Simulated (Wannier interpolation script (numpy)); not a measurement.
# Anomalous Hall conductivity of FeCo by two programs

FeCo in the cubic space group Pm3̄m; a = 2.857 Å. The same cell went through two programs with PBE and spin–orbit coupling: the unnamed code with norm-conserving potentials and a cutoff of 1040 eV, Quantum ESPRESSO with norm-conserving potentials and 1116 eV. Both sets of Wannier functions (5 × 5 × 5 k-points) were summed by one script, so the plot compares the states and their Wannier functions, not the sum. Counted along the magnetisation, which points along a body diagonal of the cube, with Fermi occupations at 300 K.

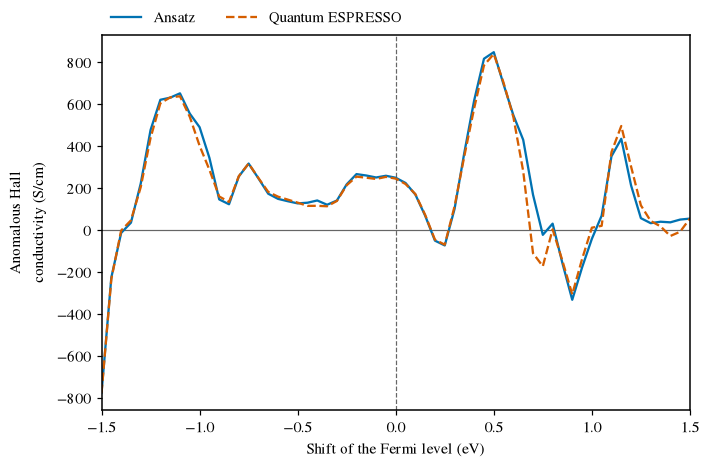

At the Fermi level the anomalous Hall conductivity is 250 with the unnamed code and 245 S/cm with Quantum ESPRESSO. Over the range shown the curves lie at most 279 S/cm apart, at +0.70 eV, or 33 % of the largest value. Only the intrinsic part is computed, which comes from the bands of the perfect crystal; scattering at impurities adds to it in experiment.

Wall times in the study that this comes from, which may hold more runs than are used here (PBE, spin-orbit, FeCo, 2 atoms), on shared hosts:

| program | run | k-mesh | cutoff | hardware | wall time |
| --- | --- | --- | --- | --- | --- |
| Wannier interpolation script | sums over meshes up to 110×110×110 | 5×5×5 | 1040 eV | 8 threads of Arm Neoverse V2 | 1.9 min |
| Quantum ESPRESSO's pw.x | SCF | 7×7×7 | 1115.7 eV | 8 MPI ranks of Arm Neoverse V2 | 18 s |
| Quantum ESPRESSO's pw.x | states at fixed density | 5×5×5 | 1115.7 eV | 8 MPI ranks of Arm Neoverse V2 | 56 s |
| Wannier interpolation script | sums over meshes up to 110×110×110 | 5×5×5 | 1115.7 eV | 8 threads of Arm Neoverse V2 | 99 s |

Each time is that of one step. Some steps read the files of earlier runs, which need not all be listed here.
